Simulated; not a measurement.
# How the atoms sit in SnP

SnP in the tetragonal space group I4mm; a = 3.865 Å and c = 6.110 Å. The picture shows the structure after relaxing cell and atoms with PBE.

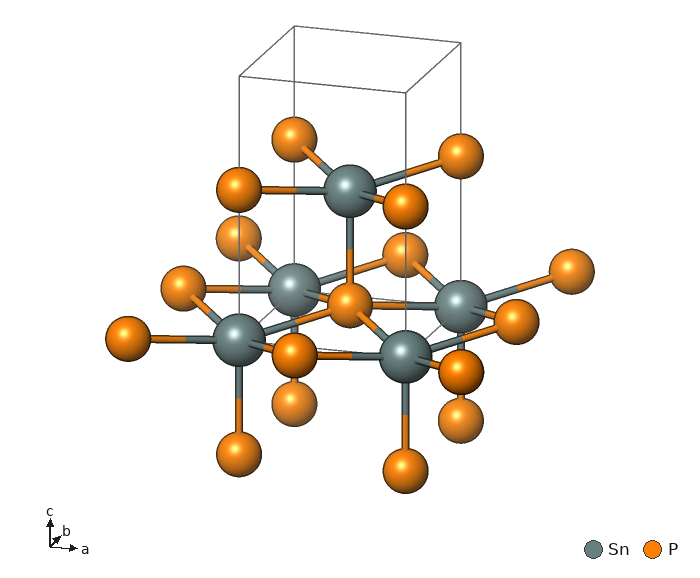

Thin lines mark the conventional cell. Atoms beyond the cell are drawn where they complete the neighbours of those inside.

Each Sn has five P neighbours, one at 2.64 Å and four at 2.77 Å, at the corners of a square pyramid. The SnP₅ square pyramids share edges and corners with one another. Each P is bound to five Sn. Taken together, the bonds run through the whole crystal in three dimensions.

The conventional cell holds 2 formula units in 91.3 Å³, which makes a density of 5.45 g/cm³. The structure is taken as given: this run doesn't tell whether it is the form that the compound takes at room conditions.

Measured cost: 44 s on 1 thread of Intel Xeon Platinum 8488C (Sapphire Rapids), shared host (cell relaxation, PBE, SnP, 2 atoms, k-mesh 14×14×14, cutoff 420 eV).
